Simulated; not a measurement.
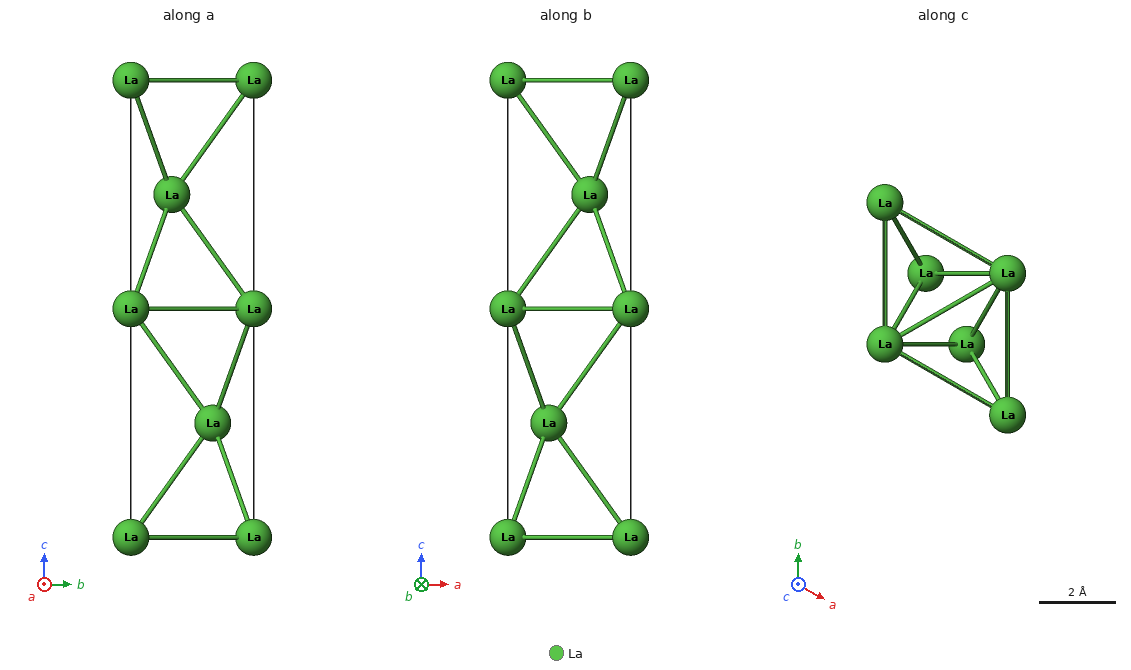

Drawn in the ball-and-stick manner and seen along the a axis, along the b axis and along the c axis. Atoms at the boundary of the conventional unit cell (the box) are drawn once for each face, edge or corner they touch.

Cell dimensions are a = 3.77 Å, b = 3.77 Å, c = 12.16 Å, α = 90.00°, β = 90.00°, γ = 120.00°.

The composition is La.

Question: What space-group symmetry does the structure have?

Answer: P6_3/mmc (No. 194), with La on 2a and La on 2c.

Question: Identify the structure type.

Answer: Double hexagonal close-packed (α-La type).

Question: Describe the bonded network.

Answer: The bonds build a three-dimensional framework.

Source of the structure: a structure as deposited in the Crystallography Open Database. Earlier steps of the study may have refined or changed the cell and positions. An electronic-structure calculation with the program was run on it.

Cost: the run behind this (12 atoms in its input) took 1.7 min of wall time on one thread of Intel Xeon Platinum 8488C (Sapphire Rapids). The host was shared, so the time is rough. The program was a development build.
